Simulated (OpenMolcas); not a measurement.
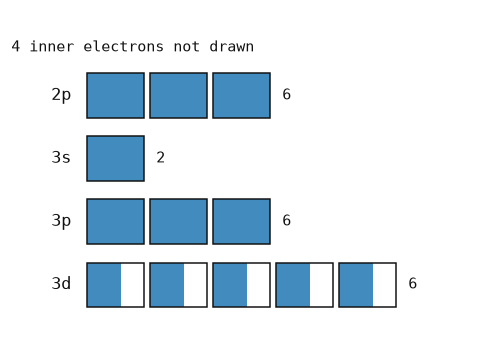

The outer shells of the leading configuration of the lowest level: a box for each of the 2l + 1 orbitals, shaded by the share of the shell that is filled, with the electron count at the right.

Ni⁴⁺: multiconfigurational calculation (part 1 of 2)

System: Ni⁴⁺, among 3 point charges of −2 e at 1.84 Å, trigonal planar (D3h), whose field is part of the energies.
Method: state-averaged CASSCF, active space 6 electrons in the shell 3d, basis ANO-RCC-VDZP, DKH2 scalar Hamiltonian, spin-orbit coupling by RASSI with atomic mean-field integrals (OpenMolcas).

### Input
```
&GATEWAY
Coord
1

Ni 0.0 0.0 0.0
Basis=ANO-RCC-VDZP
Group=NoSym
NoMove
AngMom=0.0 0.0 0.0
AMFI
XField
3 Angstrom 0
1.840000 0.000000 0.000000 -2.000000
-0.920000 1.593487 0.000000 -2.000000
-0.920000 -1.593487 0.000000 -2.000000
&SEWARD
&RASSCF
FileOrb=start.orb
Symmetry=1
Spin=5
nActEl=6 0 0
Inactive=9
Ras2=5
CIRoot=5 5 1
SDav=5
CIMx=300
Iter=120 100
PrWF=0.3
OrbListing=Nothing
MaxOrb=0
>>> COPY $Project.JobIph JOB001
&RASSCF
FileOrb=start.orb
Symmetry=1
Spin=3
nActEl=6 0 0
Inactive=9
Ras2=5
CIRoot=45 45 1
SDav=45
CIMx=300
Iter=120 100
PrWF=0.3
OrbListing=Nothing
MaxOrb=0
>>> COPY $Project.JobIph JOB002
&RASSCF
FileOrb=start.orb
Symmetry=1
Spin=1
nActEl=6 0 0
Inactive=9
Ras2=5
CIRoot=50 50 1
SDav=50
CIMx=300
Iter=120 100
PrWF=0.3
OrbListing=Nothing
MaxOrb=0
>>> COPY $Project.JobIph JOB003
&RASSI
NrOfJobIphs=3 5 45 50
1 2 3 4 5
1 2 3 4 5 6 7 8 9 10 11 12 13 14 15 16 17 18 19 20 21 22 23 24 25 26 27
28 29 30 31 32 33 34 35 36 37 38 39 40 41 42 43 44 45
1 2 3 4 5 6 7 8 9 10 11 12 13 14 15 16 17 18 19 20 21 22 23 24 25 26 27
28 29 30 31 32 33 34 35 36 37 38 39 40 41 42 43 44 45 46 47 48 49 50
IphNames
JOB001
JOB002
JOB003
EJob
SpinOrbit
DIPRint=1.0
SOCoupling=1000.0
Subsets=2
Property=9
'ANGMOM' 1 'ANGMOM' 2 'ANGMOM' 3 'MLTPL  1' 1 'MLTPL  1' 2 'MLTPL  1' 3
'AMFI' 1 'AMFI' 2 'AMFI' 3
SOProperty=3
'ANGMOM' 1 'ANGMOM' 2 'ANGMOM' 3
```

The file start.orb holds starting orbitals from an earlier step. A driver script formed the levels outside the program, from RASSI's spin-orbit matrix and the active-space energies, averaged over the components of each term or state.

Launched with:
```bash
OMP_NUM_THREADS=1 MOLCAS_MEM=1689 MOLCAS_PROJECT=a pymolcas a.inp > a.log  # once for each step of the input, in one work folder
```

### Output (extracts)
```
--- SEWARD ---
Basis set label: NI.ANO-RCC...5S4P2D1F.

      Electronic valence basis set:
      ------------------
      Associated Effective Charge  28.000000 au
      Associated Actual Charge     28.000000 au
      Nuclear Model: Point charge

      Shell  nPrim  nBasis  Cartesian Spherical Contaminant
         s      21       5        X
         p      15       4        X
         d      10       2                 X
         f       6       1                 X
                  Relativistic Douglas-Kroll-Hess integrals:
                    - DKH order of Hamiltonian: 2
                    - DKH order of Properties : 0
                  Atomic mean-field integrals
--- RASSCF ---
Wave function specifications:
      -----------------------------

      Number of closed shell electrons          18
      Number of electrons in active shells       6
      Max number of holes in RAS1 space          0
      Max nr of electrons in RAS3 space          0
      Number of inactive orbitals                9
      Number of active orbitals                  5
      Number of secondary orbitals              20
      Spin quantum number                      2.0
      State symmetry                             1
Orbital specifications:
      -----------------------

      Symmetry species                           1
                                                 a
      Frozen orbitals                            0
      Inactive orbitals                          9
      Active orbitals                            5
      RAS1 orbitals                              0
      RAS2 orbitals                              5
      RAS3 orbitals                              0
      Secondary orbitals                        20
      Deleted orbitals                           0
      Number of basis functions                 34
      Number of CSFs                             5
      Number of root(s) required                 5
      Iter CI   SX   CI       RASSCF       Energy    max ROT     max BLB   max BLB  Level Ln srch  Step   QN
          iter iter root      energy       change     param      element    value   shift minimum  type update
 Nr of preliminary CI iterations:   1
      Total energies have been shifted. Add                -1000.00 au
        1   1    7    0  -521.01364062    0.00E+00  -2.11E-01*  14  27 1  8.85E-01*  0.00   0.00    SX    NO
        2   1    7    0  -521.86112154   -8.47E-01* -4.11E-02    9  22 1  4.15E-01*  0.00   0.00    SX    NO
        3   1    7    0  -521.89761310   -3.65E-02*  3.33E-02    7  20 1 -1.02E-01*  0.00   0.00    SX    NO
        4   1    7    0  -521.90518621   -7.57E-03* -1.84E-02    9  22 1  7.66E-02*  0.00   0.00    SX    NO
        5   1    6    0  -521.90753891   -2.35E-03* -6.81E-03    7  20 1 -4.30E-02*  0.00   0.62    QN   YES
        6   1    5    0  -521.90889461   -1.36E-03* -3.28E-04    7  20 1 -1.29E-03*  0.00   1.04    QN   YES
        7   1    3    0  -521.90889682   -2.21E-06*  4.56E-06    9  22 1  6.33E-05   0.00   1.00    QN   YES
        8   1    3    0  -521.90889682   -1.51E-09   1.12E-06    9  22 1  7.88E-06   0.00   1.15    QN   YES
      Convergence after  8 iterations
        9   1    3    0  -521.90889682   -3.14E-11   1.12E-06    8  10 1 -2.80E-07   0.00   1.15    QN   YES
      Natural orbitals and occupation numbers for root  1
      sym 1:   1.000000   1.000000   2.000000   1.000000   1.000000
      Natural orbitals and occupation numbers for root  2
      sym 1:   1.000000   2.000000   1.000000   1.000000   1.000000
      Natural orbitals and occupation numbers for root  3
      sym 1:   2.000000   1.000000   1.000000   1.000000   1.000000
::    RASSCF root number  1 Total energy:  -1521.92682438
::    RASSCF root number  2 Total energy:  -1521.92016192
::    RASSCF root number  3 Total energy:  -1521.92016192
::    RASSCF root number  4 Total energy:  -1521.88866794
::    RASSCF root number  5 Total energy:  -1521.88866794
--- RASSCF ---
Wave function specifications:
      -----------------------------

      Number of closed shell electrons          18
      Number of electrons in active shells       6
      Max number of holes in RAS1 space          0
      Max nr of electrons in RAS3 space          0
      Number of inactive orbitals                9
      Number of active orbitals                  5
      Number of secondary orbitals              20
      Spin quantum number                      1.0
      State symmetry                             1
Orbital specifications:
      -----------------------

      Symmetry species                           1
                                                 a
      Frozen orbitals                            0
      Inactive orbitals                          9
      Active orbitals                            5
      RAS1 orbitals                              0
      RAS2 orbitals                              5
      RAS3 orbitals                              0
      Secondary orbitals                        20
      Deleted orbitals                           0
      Number of basis functions                 34
      Number of CSFs                            45
      Number of root(s) required                45
      Iter CI   SX   CI       RASSCF       Energy    max ROT     max BLB   max BLB  Level Ln srch  Step   QN
          iter iter root      energy       change     param      element    value   shift minimum  type update
 Nr of preliminary CI iterations:   1
      Total energies have been shifted. Add                -1000.00 au
        1   1    6    0  -521.70562954    0.00E+00  -8.83E-03   14  27 1 -2.41E-02*  0.00   0.00    SX    NO
        2   1    6    0  -521.70626729   -6.38E-04* -3.53E-03    9  20 1 -1.92E-02*  0.00   0.00    SX    NO
        3   1    6    0  -521.70638786   -1.21E-04* -2.33E-03    9  20 1  9.22E-03*  0.00   0.00    SX    NO
        4   1    6    0  -521.70642953   -4.17E-05*  1.38E-03    9  20 1 -5.85E-03*  0.00   0.00    SX    NO
        5   1    6    0  -521.70644475   -1.52E-05* -5.20E-04    9  20 1  3.50E-03*  0.00   0.62    QN   YES
        6   1    3    0  -521.70645344   -8.69E-06*  1.14E-06    9  20 1  4.94E-06   0.00   1.00    QN   YES
        7   1    2    0  -521.70645344   -3.25E-11   2.68E-08    7  22 1 -2.49E-07   0.00   1.01    QN   YES
      Convergence after  7 iterations
        8   1    2    0  -521.70645344    2.27E-12   2.68E-08    7  22 1 -3.18E-08   0.00   1.01    QN   YES
      Natural orbitals and occupation numbers for root  1
      sym 1:   1.000000   1.500000   1.500000   1.000374   0.999626
      Natural orbitals and occupation numbers for root  2
      sym 1:   0.999626   1.500000   1.500000   1.000000   1.000374
      Natural orbitals and occupation numbers for root  3
      sym 1:   1.052055   0.999994   1.000006   1.895891   1.052055
::    RASSCF root number  1 Total energy:  -1521.78634077
::    RASSCF root number  2 Total energy:  -1521.78634077
::    RASSCF root number  3 Total energy:  -1521.78541072
::    RASSCF root number  4 Total energy:  -1521.78541072
::    RASSCF root number  5 Total energy:  -1521.78517688
::    RASSCF root number  6 Total energy:  -1521.78517619
::    RASSCF root number  7 Total energy:  -1521.78206203
::    RASSCF root number  8 Total energy:  -1521.78206203
::    RASSCF root number  9 Total energy:  -1521.77831171
::    RASSCF root number 10 Total energy:  -1521.77831171
::    RASSCF root number 11 Total energy:  -1521.77754316
::    RASSCF root number 12 Total energy:  -1521.77022395
::    RASSCF root number 13 Total energy:  -1521.77022395
::    RASSCF root number 14 Total energy:  -1521.76802576
::    RASSCF root number 15 Total energy:  -1521.76586123
::    RASSCF root number 16 Total energy:  -1521.76586123
::    RASSCF root number 17 Total energy:  -1521.75826485
::    RASSCF root number 18 Total energy:  -1521.75826485
::    RASSCF root number 19 Total energy:  -1521.75676617
::    RASSCF root number 20 Total energy:  -1521.75674266
::    RASSCF root number 21 Total energy:  -1521.75181001
::    RASSCF root number 22 Total energy:  -1521.74886200
::    RASSCF root number 23 Total energy:  -1521.74096145
::    RASSCF root number 24 Total energy:  -1521.74096145
::    RASSCF root number 25 Total energy:  -1521.73682178
::    RASSCF root number 26 Total energy:  -1521.73682178
::    RASSCF root number 27 Total energy:  -1521.73507449
::    RASSCF root number 28 Total energy:  -1521.73506788
::    RASSCF root number 29 Total energy:  -1521.73171125
::    RASSCF root number 30 Total energy:  -1521.73171125
--- RASSCF ---
Wave function specifications:
      -----------------------------

      Number of closed shell electrons          18
      Number of electrons in active shells       6
      Max number of holes in RAS1 space          0
      Max nr of electrons in RAS3 space          0
      Number of inactive orbitals                9
      Number of active orbitals                  5
      Number of secondary orbitals              20
      Spin quantum number                      0.0
      State symmetry                             1
Orbital specifications:
      -----------------------

      Symmetry species                           1
                                                 a
      Frozen orbitals                            0
      Inactive orbitals                          9
      Active orbitals                            5
      RAS1 orbitals                              0
      RAS2 orbitals                              5
      RAS3 orbitals                              0
      Secondary orbitals                        20
      Deleted orbitals                           0
      Number of basis functions                 34
      Number of CSFs                            50
      Number of root(s) required                50
      Iter CI   SX   CI       RASSCF       Energy    max ROT     max BLB   max BLB  Level Ln srch  Step   QN
          iter iter root      energy       change     param      element    value   shift minimum  type update
 Nr of preliminary CI iterations:   1
      Total energies have been shifted. Add                -1000.00 au
        1   1    6    0  -521.60564391    0.00E+00  -4.40E-03   14  27 1 -1.21E-02*  0.00   0.00    SX    NO
        2   1    6    0  -521.60580338   -1.59E-04* -1.73E-03    9  20 1 -9.61E-03*  0.00   0.00    SX    NO
        3   1    6    0  -521.60583352   -3.01E-05* -1.16E-03    9  20 1  4.63E-03*  0.00   0.00    SX    NO
        4   1    5    0  -521.60584404   -1.05E-05* -6.89E-04    8  21 1 -2.95E-03*  0.00   0.00    SX    NO
        5   1    5    0  -521.60584789   -3.85E-06* -2.61E-04    8  21 1  1.77E-03*  0.00   0.62    QN   YES
        6   1    3    0  -521.60585010   -2.22E-06*  3.80E-07   14  27 1 -1.46E-06   0.00   1.00    QN   YES
        7   1    2    0  -521.60585010   -2.05E-12   1.98E-08    7  22 1 -1.77E-07   0.00   2.50    QN   YES
      Convergence after  7 iterations
        8   1    2    0  -521.60585010   -1.59E-12   1.98E-08    8  21 1 -1.71E-08   0.00   2.50    QN   YES
      Natural orbitals and occupation numbers for root  1
      sym 1:   1.000000   1.000000   1.000000   2.000000   1.000000
      Natural orbitals and occupation numbers for root  2
      sym 1:   1.000000   1.000000   1.000000   2.000000   1.000000
      Natural orbitals and occupation numbers for root  3
      sym 1:   1.000577   1.500000   1.500000   1.000001   0.999423
::    RASSCF root number  1 Total energy:  -1521.72858643
::    RASSCF root number  2 Total energy:  -1521.72858642
::    RASSCF root number  3 Total energy:  -1521.72193519
::    RASSCF root number  4 Total energy:  -1521.72193519
::    RASSCF root number  5 Total energy:  -1521.71606565
::    RASSCF root number  6 Total energy:  -1521.71606565
::    RASSCF root number  7 Total energy:  -1521.71481073
::    RASSCF root number  8 Total energy:  -1521.71333184
::    RASSCF root number  9 Total energy:  -1521.71333184
::    RASSCF root number 10 Total energy:  -1521.71161461
::    RASSCF root number 11 Total energy:  -1521.71159874
::    RASSCF root number 12 Total energy:  -1521.71080408
::    RASSCF root number 13 Total energy:  -1521.71080408
::    RASSCF root number 14 Total energy:  -1521.69809171
::    RASSCF root number 15 Total energy:  -1521.69809171
::    RASSCF root number 16 Total energy:  -1521.69802335
::    RASSCF root number 17 Total energy:  -1521.69802335
::    RASSCF root number 18 Total energy:  -1521.69765564
::    RASSCF root number 19 Total energy:  -1521.69659912
::    RASSCF root number 20 Total energy:  -1521.69657178
::    RASSCF root number 21 Total energy:  -1521.69205388
::    RASSCF root number 22 Total energy:  -1521.69205388
::    RASSCF root number 23 Total energy:  -1521.67553126
::    RASSCF root number 24 Total energy:  -1521.66599741
::    RASSCF root number 25 Total energy:  -1521.66599740
::    RASSCF root number 26 Total energy:  -1521.64557869
::    RASSCF root number 27 Total energy:  -1521.64557869
::    RASSCF root number 28 Total energy:  -1521.63442661
::    RASSCF root number 29 Total energy:  -1521.63441634
::    RASSCF root number 30 Total energy:  -1521.62618927
```

(Continued in part 2.) Outcome of the run: converged.

The OpenMolcas run behind this took 26 s of wall time on one thread of Arm Neoverse V1. The host was shared with other jobs, which can slow a run.
